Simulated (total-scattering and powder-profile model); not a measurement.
# CaMnO₃: the same powder, randomly packed and textured

CaMnO₃ in the orthorhombic space group Pnma; a = 5.399 Å, b = 7.571 Å and c = 5.333 Å (computed by DFT). The lines were simulated for X-rays of 0.4959 Å, once for crystallites that point in all directions alike and once for a sample with a preferred orientation. Lines that stand closer than their width are drawn as one, and each pattern is scaled to its own strongest.

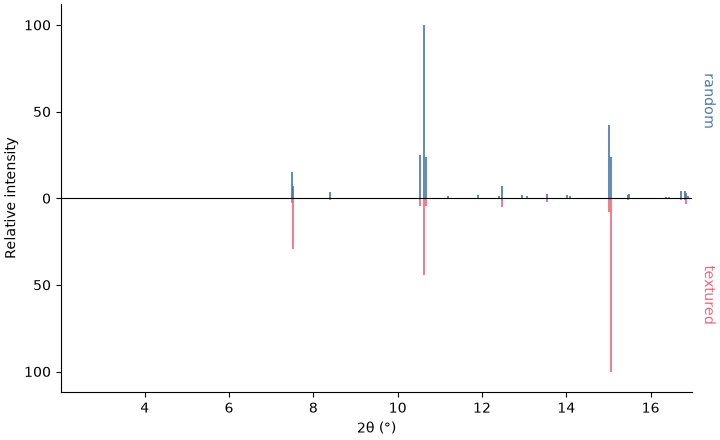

The clearest sign is the peak at 15.1°, (040): 24 % of the strongest in the random powder, 100 % in the textured one. The texture follows the March–Dollase function with parameter 0.5, under 1: crystallites lie mostly with (010) planes parallel to the sample's surface, as plates do, and reflections of planes near to them gain. Positions don't change, so such a pattern still fits the lattice but not the intensities that the structure alone would give.
